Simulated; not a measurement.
# Cu3Sn: symmetry broken, then relaxed, part 3 of 3

Aim: for Cu3Sn, disturb the structure and relax it again.

DFT PBEsol, scalar-relativistic, plane waves, PAW. Earlier steps stand in the parts before.

## (11) Relaxation of the disturbed structure

Contents of input.yaml:

```yaml
crystal:
  lattice:
    - [4.2374491186, 0.0, 0.0]
    - [0.0, 5.443987581, 0.0]
    - [0.0, 0.0, 4.7978905462]
  atoms:
    - { symbol: Cu, position: [0.4654616676, -0.0070846812, 0.3092635467] }
    - { symbol: Cu, position: [-0.0063894801, 0.4975803087, 0.6851008477] }
    - { symbol: Cu, position: [0.0431612124, 0.2731161095, 0.1629628693] }
    - { symbol: Cu, position: [0.0398545247, 0.7408154163, 0.1324706489] }
    - { symbol: Cu, position: [0.5073373939, 0.7477248521, 0.8620348274] }
    - { symbol: Cu, position: [0.4571997277, 0.2463513105, 0.8489103135] }
    - { symbol: Sn, position: [0.0091586716, 0.0039145265, 0.6627660955] }
    - { symbol: Sn, position: [0.4842162823, 0.4975821578, 0.3364908511] }
basis:
  ecutwfc: 420
kpoints:
  mp_grid: { grid: [8, 6, 8] }
hamiltonian:
  xc: pbesol
scf:
  occupations: { method: gaussian, width: 0.15 }
output:
  forces: true
  stress: true
  eigenvalues: true
  write_density: true
  write_potential: true
  elf: true
  volumetric_format: npy
relax:
  adjacent_minimum: "off"
  f_tol: 0.01
  max_steps: 80
  cell: { stress_tol: 0.1 }
```

Started as:

```sh
dft run input.yaml --threads 2 --pin off --max-ram 5120MiB --backend cpu --events-out ev --progress --plain --runs-dir out
```

What it wrote:

```text
Warning: RAYON_NUM_THREADS=2 ignored (pool sized by the plan → 2); use --threads N
Engine: dft, x86_64-unknown-linux-gnu
Pseudopotentials: kind: paw
Pseudopotential: Cu, paw, valence charge 19, recommended cutoff 420 eV (normal), Cu.paw
Pseudopotential: Sn, paw, valence charge 14, recommended cutoff 420 eV (normal), Sn.paw
Functional definition: PBEsol
  exchange = pbesol_x
  correlation = pbesol_c
Crystal: 8 atoms, lattice volume = 110.681 Å³
Basis set: ecut = 420 eV, 2149 PW (Γ), exchange–correlation on 60×80×72 points (8 copies of the dense FFT grid, shifted against one another)
Bands: 86, of which v1, the nominal top of the filled ones, is band 71 counted from 1 (70 counted from 0)
Symmetry: 1 space group operations
Space group: P1 (ITA 1), of the structure as read, at distance tolerance 4.8e-5 Å
k-points: 196 of 384 (time reversal used)
Non-local potential: Cu, projectors of the file, l = 0: 3, l = 1: 2, l = 2: 3, l = 3: 1
Non-local potential: Sn, projectors of the file, l = 0: 2, l = 1: 2, l = 2: 2, l = 3: 2
PAW form: soft (Blöchl's): semilocal exchange-correlation on the pseudo side does not see the compensation charge
PAW frozen core: Cu, regenerated for the run's functional, and the local potential with it (the file was generated under x = pbe(κ = 0.804, μ = 0.2195149727645171), c = pbe(β = 0.06672455060314922))
PAW frozen core: Sn, regenerated for the run's functional, and the local potential with it (the file was generated under x = pbe(κ = 0.804, μ = 0.2195149727645171), c = pbe(β = 0.06672455060314922))
PAW one-centre angular grid: Cu, 590 points (default); XC on 64 Gauss nodes
PAW one-centre angular grid: Sn, 590 points (default); XC on 64 Gauss nodes
Initial density: superposition of atomic densities (neutral atoms: chi_scale 0, normalization atom), corrected by the library's trained network
Initial wavefunctions: pseudopotential atomic-orbital guess
Functional: x = pbesol(κ = 0.804, μ = 0.12345679012345678), c = pbesol(β = 0.046)
SCF iter   1: F=—  HF=-51431.537782 eV  |F-HF|=—  |Δ(HF+E_count)|=         —  Δρ=1.63e-2  dr2=1.62e-1  ethr=1.77e-3  ⟨swp⟩=5.1  Hψ=59538  notcnv=0  defer=448
preconditioner: auto → Kerker (q_TF=auto, 2.844 Å⁻¹)  [metal: Δε(μ)=0.004 eV  Ē_g=13.219 eV  σ=0.150 eV  W_gap=0.02  n_scr=38 (ndim 8)  ℏωp=34.2 eV  f_vac=0.000  D(μ)=2.15/eV (n_scr^D=10)]
SCF iter   2: F=—  HF=-51431.504886 eV  |F-HF|=—  |Δ(HF+E_count)|=   3.29e-2  Δρ=2.20e-3  dr2=4.11e-3  ethr=1.14e-4  ⟨swp⟩=2.0  Hψ=26882  notcnv=0  defer=859
SCF iter   3: F=—  HF=-51431.502811 eV  |F-HF|=—  |Δ(HF+E_count)|=   2.07e-3  Δρ=2.07e-3  dr2=3.87e-3  ethr=2.89e-6  ⟨swp⟩=2.7  Hψ=28795  notcnv=0  defer=859
SCF iter   4: F=—  HF=-51431.501631 eV  |F-HF|=—  |Δ(HF+E_count)|=   1.18e-3  Δρ=2.89e-4  dr2=1.56e-4  ethr=2.73e-6  ⟨swp⟩=2.6  Hψ=23680  notcnv=0  defer=859
SCF iter   5: F=—  HF=-51431.501699 eV  |F-HF|=—  |Δ(HF+E_count)|=   6.77e-5  Δρ=1.90e-4  dr2=4.07e-5  ethr=1.10e-7  ⟨swp⟩=2.0  Hψ=22291  notcnv=0  defer=859
SCF iter   6: F=—  HF=-51431.501681 eV  |F-HF|=—  |Δ(HF+E_count)|=   1.77e-5  Δρ=1.38e-4  dr2=1.65e-5  ethr=2.86e-8  ⟨swp⟩=2.0  Hψ=29218  notcnv=0  defer=859
SCF iter   7: F=—  HF=-51431.501677 eV  |F-HF|=—  |Δ(HF+E_count)|=   3.65e-6  Δρ=2.93e-5  dr2=1.19e-6  ethr=1.16e-8  ⟨swp⟩=2.0  Hψ=26392  notcnv=0  defer=859
SCF iter   8: F=-51431.501677 eV  HF=-51431.501677 eV  |F-HF|=6.90e-8  |Δ(HF+E_count)|=   1.95e-7  Δρ=8.17e-6  dr2=8.78e-8  ethr=7.04e-11  ⟨swp⟩=12.2  Hψ=137655  notcnv=0
SCF 1 converged in 8 iterations: F = -51431.501677 eV  dr2 = 8.78e-8
relax step   1: F+E_penalty+E_count = -51431.50167725 eV  Δ(F+E_penalty+E_count) = +0.000e0 eV  max|allowed force component| = 2.425e0 eV/Å  Δτ_max = 0.0000 Å  P = +4.601 GPa  Ω = 110.681 Å³  (8 SCF iters, dr2 threshold 1.00e-7 eV, accepted)
[... 15 lines left out ...]
relax step   2: F+E_penalty+E_count = -51432.05013647 eV  Δ(F+E_penalty+E_count) = -5.485e-1 eV  max|allowed force component| = 1.143e0 eV/Å  Δτ_max = 0.1112 Å  P = +3.429 GPa  Ω = 109.003 Å³  energy of the carried Pulay correction = +1.201e-3 eV  (8 SCF iters, dr2 threshold 8.00e-7 eV, accepted)
[... 13 lines left out ...]
relax step   3: F+E_penalty+E_count = -51432.29734843 eV  Δ(F+E_penalty+E_count) = -2.472e-1 eV  max|allowed force component| = 6.858e-2 eV/Å  Δτ_max = 0.1643 Å  P = -1.627 GPa  Ω = 111.904 Å³  energy of the carried Pulay correction = -8.643e-4 eV  (8 SCF iters, dr2 threshold 8.00e-7 eV, accepted)
[... 11 lines left out ...]
relax step   4: F+E_penalty+E_count = -51432.30629774 eV  Δ(F+E_penalty+E_count) = -8.949e-3 eV  max|allowed force component| = 3.498e-2 eV/Å  Δτ_max = 0.0208 Å  P = +0.739 GPa  Ω = 109.934 Å³  energy of the carried Pulay correction = +5.326e-4 eV  (6 SCF iters, dr2 threshold 8.00e-7 eV, accepted)
[... 12 lines left out ...]
relax step   5: F+E_penalty+E_count = -51432.30852611 eV  Δ(F+E_penalty+E_count) = -2.228e-3 eV  max|allowed force component| = 1.778e-3 eV/Å  Δτ_max = 0.0064 Å  P = +0.023 GPa  Ω = 110.527 Å³  energy of the carried Pulay correction = +1.092e-4 eV  (6 SCF iters, dr2 threshold 8.00e-7 eV, accepted)
[... 10 lines left out ...]
relax step   6: F+E_penalty+E_count = -51432.30842000 eV  Δ(F+E_penalty+E_count) = +1.061e-4 eV  max|allowed force component| = 1.830e-3 eV/Å  Δτ_max = 0.0000 Å  P = +0.018 GPa  Ω = 110.527 Å³  stress off target by 5.78e-2 GPa  SCF on the basis re-selected at this cell (its energy is not comparable with the rows above)  (6 SCF iters)
basis re-selected at this cell: Δ(F+E_penalty+E_count) = +1.061e-4 eV, ΔP = -0.005 GPa vs the last step (what re-selecting the basis moved, of the pressure what is left beyond the Pulay correction that the steps carried, after the strain that the cell walked since its last selection, with what the two solves' SCF thresholds leave and, on support functions, any second-order correction that the steps lacked; it is no measure of the basis error at this ecutwfc). This SCF's stress stands 5.78e-2 GPa from its target on what of the cell is left free (relax.cell.stress_tol is 1.00e-1 GPa) and its largest allowed force component is 1.83e-3 eV/Å (relax.f_tol is 1.00e-2 eV/Å): within both
SCF converged after 6 iterations
Free energy (F): -51432.308420 eV
Harris-Foulkes:  -51432.308420 eV  (|F-HF|=3.64e-11)
Internal energy: -51432.284371 eV  (E = F + TS)
E sigma→0 (E₀):  -51432.296396 eV
Entropy (-TS):   -0.024049 eV (-3.006 meV/atom)
Fermi energy:    16.638207 eV
--- Per-component energies (eV) ---
  E_band       = -2223.780489
  E_kinetic    = 2183.134696
  E_local      = -27328.524439  (includes V_loc(G=0)·N_el)
  E_nonlocal   = 2304.269928
  E_hartree    = 12472.770008
  E_xc         = -1293.271143
  E_vxc        = -887.731680  (∫ρ·V_xc dr)
  E_paw        = -17907.758557  (= ΣΔE_a)
  E_vpaw       = -3440.470688  (= ΣTr[D̂ρ^β])
  E_aug_tail   = 0.001482  (compensation charges beyond the density's cutoff)
  E_ewald      = -21864.713238
  E_core_change = 1.806893  (= ΣΔE_core)
  E_smearing   = -0.024049  (= −TS)
  E_closure    = 0.000000  (closes the sum)
  Σ components = -51432.308420   (vs F -51432.308420, Δ=0.00e0)
--- Forces (eV/Å), atoms counted from 1 ---
  atom   1  Cu    -0.00034393    -0.00013231    -0.00083404
  atom   2  Cu    -0.00001776     0.00009749     0.00074515
  atom   3  Cu     0.00104820     0.00068234     0.00052416
  atom   4  Cu     0.00067606    -0.00059021     0.00071364
  atom   5  Cu    -0.00025557     0.00046357    -0.00044822
  atom   6  Cu    -0.00077816    -0.00048816    -0.00047072
  atom   7  Sn     0.00034080     0.00003360    -0.00183042
  atom   8  Sn    -0.00066963    -0.00006633     0.00160042
  max |Σ_I F_I| component: 2.87e-8 eV/Å
--- Stress (GPa, compression-positive) ---
       -0.016526       0.000824       0.002242
        0.000824       0.011612       0.001265
        0.002242       0.001265       0.057702
  P = ⅓ Tr σ = 0.0176 GPa (0.176 kbar)
--- Band table (eV; the first three rows and the last of 196) ---
  k-point 0: bands = ["-96.0751", "-96.0719", "-96.0704", "-96.0682", "-96.0592", "-96.0582", "-53.6422", "-53.6298", "-53.6298", "-53.6282", "-53.6261", "-53.6185", "-53.6176", "-53.6154", "-53.6063", "-53.5991", "-53.5907", "-53.5844", "-53.5817", "-53.5774", "-53.5551", "-53.5537", "-53.5476", "-53.5426", "-4.9096", "-4.9038", "-4.8902", "-4.8896", "-4.8805", "-4.8756", "-4.8745", "-4.8669", "-4.8632", "-4.8420", "4.9980", "8.5631", "10.3261", "11.3804", "11.6983", "12.0063", "12.1034", "12.1798", "12.1921", "12.2012", "12.4761", "12.6940", "12.7704", "12.7764", "12.8856", "13.1602", "13.1842", "13.2247", "13.3116", "13.3522", "13.5114", "13.6622", "13.7067", "13.7121", "13.7565", "13.8153", "13.8762", "14.0387", "14.0498", "14.0629", "14.1036", "14.3054", "14.4069", "14.5902", "14.9586", "15.3643", "17.4139", "18.1224", "18.7034", "19.0342", "19.6964", "20.0482", "20.6595", "21.1834", "21.4045", "21.7010", "21.7217", "23.7940", "23.8623", "25.7132", "26.4836", "26.7608"]
[... 3 lines left out ...]
--- Relaxed structure (5 steps of the walk, 5 accepted, 1 SCFs on fresh bases) ---
  F+E_penalty+E_count = -51432.30842000 eV   max|allowed force component| = 1.830e-3 eV/Å   (the final SCF, on the basis selected at the relaxed cell)
  cell:  # Å, volume = 110.5271 Å³
    - [4.26665587294642, -3.558431473594034e-5, -9.670772654188654e-5]
    - [-4.571631707635875e-5, 5.394228459755435, -0.00011976293036605703]
    - [-0.00010949820845827872, -0.00010554936484314399, 4.802329536482124]
  atoms:
    - { symbol: Cu, position: [0.49999604623954635, 1.1737188983780424e-5, 0.2983574240815659] }
    - { symbol: Cu, position: [1.8343976326794673e-5, 0.4999875013535161, 0.701649967009321] }
    - { symbol: Cu, position: [-3.376686470317703e-5, 0.2472051850344506, 0.15385622943470822] }
    - { symbol: Cu, position: [-2.3525109253049427e-5, 0.7527971261466642, 0.15383665939619615] }
    - { symbol: Cu, position: [0.5000075021244684, 0.7472083753333013, 0.8461514484321644] }
    - { symbol: Cu, position: [0.5000282944916471, 0.25278825304212454, 0.8461463640285989] }
    - { symbol: Sn, position: [2.586813182363052e-6, -8.334269496810144e-6, 0.654973576107658] }
    - { symbol: Sn, position: [0.5000045184287851, 0.5000101563704569, 0.3450283316097877] }
```

It took 4.1 min on 2 threads of AMD EPYC 9R45 (Zen 5), shared host; peak memory 1.6 GiB.

The steps of the relaxation:

| step | energy from step 1 (eV/cell) | largest force component (eV/Å) | pressure (GPa) | volume (Å³) |
| --- | --- | --- | --- | --- |
| 1 | 0.0000 | 2.4245 | 4.60 | 110.68 |
| 2 | -0.5485 | 1.1429 | 3.43 | 109.00 |
| 3 | -0.7957 | 0.0686 | -1.63 | 111.90 |
| 4 | -0.8046 | 0.0350 | 0.74 | 109.93 |
| 5 | -0.8068 | 0.0018 | 0.02 | 110.53 |
| 6 | -0.8067 | 0.0018 | 0.02 | 110.53 |

Step 1 is the start. Step 6 repeats the geometry before it on a plane-wave basis chosen anew for that cell, so its energy need not be comparable with the rows above.

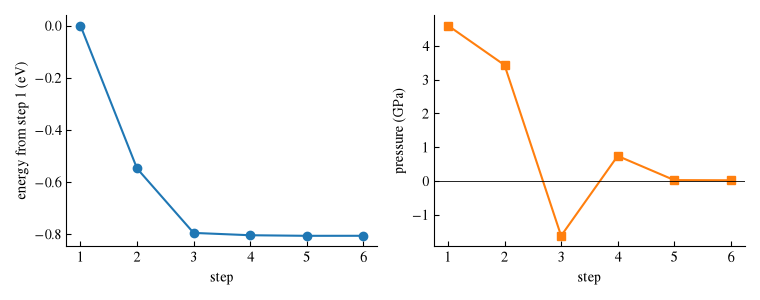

Energy and pressure along the relaxation.

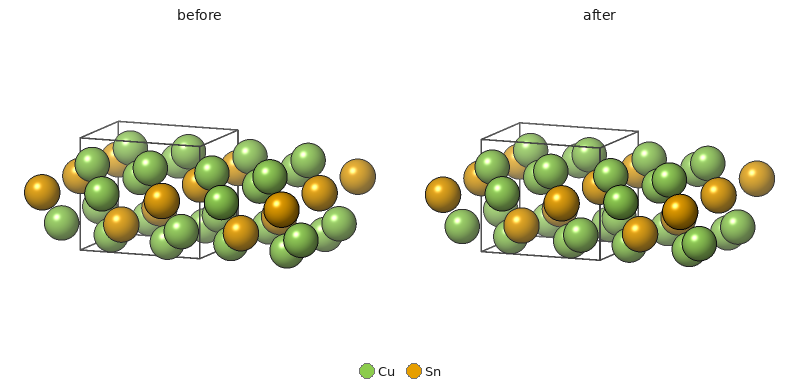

Before and after, at one scale.

|  | before | after | change |
| --- | --- | --- | --- |
| a (Å) | 4.237 | 4.267 | +0.7 % |
| b (Å) | 5.444 | 5.394 | -0.9 % |
| c (Å) | 4.798 | 4.802 | +0.1 % |
| volume (Å³/atom) | 13.84 | 13.82 | -0.1 % |
| shortest distance (Å) | 2.317 | 2.564 | +10.7 % |
| space group (0.01 Å) | P1 | Pmmn | changed |

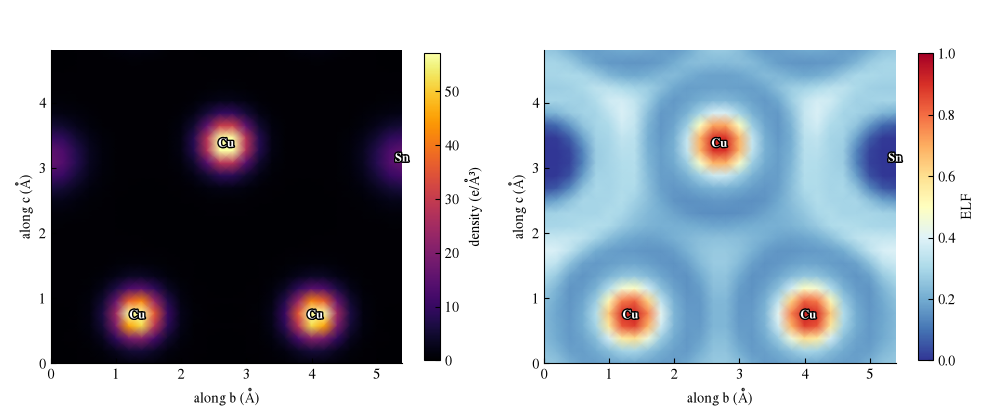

Density (left) and ELF (right) in a lattice plane of the grid's cell (edges 5.39 and 4.80 Å, at 0.000 of the third edge), which holds Cu and Sn. Only atoms in the plane are labelled; the density scale stops at 57.07 e/Å³. Both are smooth fields of the valence electrons: close to the nuclei they are not physical.

## (12) A further run, with the input changed

Contents of input.yaml:

```yaml
crystal:
  lattice:
    - [4.2666558729, -3.55843e-05, -9.67077e-05]
    - [-4.57163e-05, 5.3942284598, -0.0001197629]
    - [-0.0001094982, -0.0001055494, 4.8023295365]
  atoms:
    - { symbol: Cu, position: [0.4999960462, 1.17372e-05, 0.2983574241] }
    - { symbol: Cu, position: [1.8344e-05, 0.4999875014, 0.701649967] }
    - { symbol: Cu, position: [-3.37669e-05, 0.247205185, 0.1538562294] }
    - { symbol: Cu, position: [-2.35251e-05, 0.7527971261, 0.1538366594] }
    - { symbol: Cu, position: [0.5000075021, 0.7472083753, 0.8461514484] }
    - { symbol: Cu, position: [0.5000282945, 0.252788253, 0.846146364] }
    - { symbol: Sn, position: [2.5868e-06, -8.3343e-06, 0.6549735761] }
    - { symbol: Sn, position: [0.5000045184, 0.5000101564, 0.3450283316] }
basis:
  ecutwfc: 420
kpoints:
  mp_grid: { grid: [8, 6, 8] }
hamiltonian:
  xc: pbesol
  hubbard: { sites: [{ species: Cu, l: d, u_eff: -5.0 }] }
scf:
  occupations: { method: gaussian, width: 0.15 }
  max_iter: 75
output:
  forces: true
  eigenvalues: true
  stress: true
```

Started as:

```sh
dft run input.yaml --threads 2 --pin off --max-ram 5120MiB --backend cpu --events-out ev --progress --plain --runs-dir out
```

What it wrote (excerpt; [...] marks lines left out):

```text
Warning: at least one further symmetry operation maps every atom of the structure, as the run holds it, onto an atom to within 2.07e-5 (fractional), and is not used: no operation is sought that the atoms, as the run holds them, miss by more than 2.00e-5, twice crystal.symmetry.tolerance [...]
Warning: RAYON_NUM_THREADS=2 ignored (pool sized by the plan → 2); use --threads N
[...]
  atom   3  Cu     0.00109820     0.01079343     0.02460622
  atom   4  Cu     0.00070862    -0.01067177     0.02475958
  atom   5  Cu    -0.00027735     0.01053851    -0.02450017
  atom   6  Cu    -0.00081867    -0.01059183    -0.02454498
  atom   7  Sn     0.00036119     0.00006991    -0.06517807
  atom   8  Sn    -0.00069657    -0.00009256     0.06494766
[...]
--- Stress (GPa, compression-positive) ---
       -0.710465       0.000806       0.002235
        0.000806      -0.212156       0.001063
        0.002235       0.001063       0.338182
  P = ⅓ Tr σ = -0.1948 GPa (-1.948 kbar)
--- Band table (eV; the first three rows and the last of 196) ---
[...]
Occupation matrices written to <dir>
```

Wall time 60 s (2 threads of AMD EPYC 9R45 (Zen 5), shared host); peak memory 2.1 GiB.

## (13) A look at that input

The program finished normally, with warnings (near symmetry operation missed by atoms). Its log warns: «at least one further symmetry operation maps every atom of the structure, as the run holds it, onto an atom to within 2.07e-5 (fractional) ...»

In the input, hamiltonian.hubbard.sites is [{species: Cu, l: d, u_eff: -5.0}]. The U is negative: it rewards fractional occupations of the shell, where a positive U penalises them, and shifts its filled levels up and its empty ones down.

The way back: delete hamiltonian.hubbard.sites.

```
    run     ending                                                     energy change  pressure (GPa)  gap (eV)  force (eV/Å)  cycles     time
step 11  converged                                                                 0             0.0      0.00          0.00       -  4.1 min
altered  converged  -512.7 meV/atom (Hubbard term changed: no physical gain or loss)            -0.2      0.00          0.07      16     60 s
```

Changing the Hubbard U moves the energy by -512.7 meV/atom, and the largest force goes from 0.00 to 0.07 eV/Å. The U term adds an energy of its own, so the shift says nothing about which run is better.

## (14) Summary of results

The summary covers parts 1 to 3. Changes of volume or cell count from the first structure of part 1.

```
                                                                                                      quantity                                                                                                  value
                                               cost of the disturbance (symmetry broken, then relaxed, step 4)                                                                                         207.6 meV/atom
                             end of the relaxation, from the reference (symmetry broken, then relaxed, step 4)                                                                                          -0.6 meV/atom
                                                     final space group (symmetry broken, then relaxed, step 4)                                                                Pmmn (tolerance 0.05 Å; reference Pmmn)
                                                         volume change (symmetry broken, then relaxed, step 4)                                                                                                -0.13 %
                                               cost of the disturbance (symmetry broken, then relaxed, step 9)                                                                                         100.2 meV/atom
                             end of the relaxation, from the reference (symmetry broken, then relaxed, step 9)                                                                                          -0.6 meV/atom
                                                     final space group (symmetry broken, then relaxed, step 9)                                                                Pmmn (tolerance 0.05 Å; reference Pmmn)
                                                         volume change (symmetry broken, then relaxed, step 9)                                                                                                -0.14 %
step 3, run with hubbard.sites [{species: Cu, l: d, u_eff: 6.0}], hubbard.double_counting fll (against step 2)  +403.8 meV/atom; the pressure goes from 0.0 to 2.2 GPa; the largest force goes from 0.04 to 0.07 eV/Å
                                step 6, run with spin_polarized true, initial_magnetization 7 (against step 5)                                                                               converged, 19 SCF cycles
                          step 12, run with hubbard.sites [{species: Cu, l: d, u_eff: -5.0}] (against step 11)                                                           converged, 16 SCF cycles; not a sound result
```

**Reading.** Symmetry broken, then relaxed, step 4: it comes back to the reference (within 1.5 meV/atom), so the structure resists this disturbance. Symmetry broken, then relaxed, step 9: it comes back to the reference (within 1.5 meV/atom), so the structure resists this disturbance.
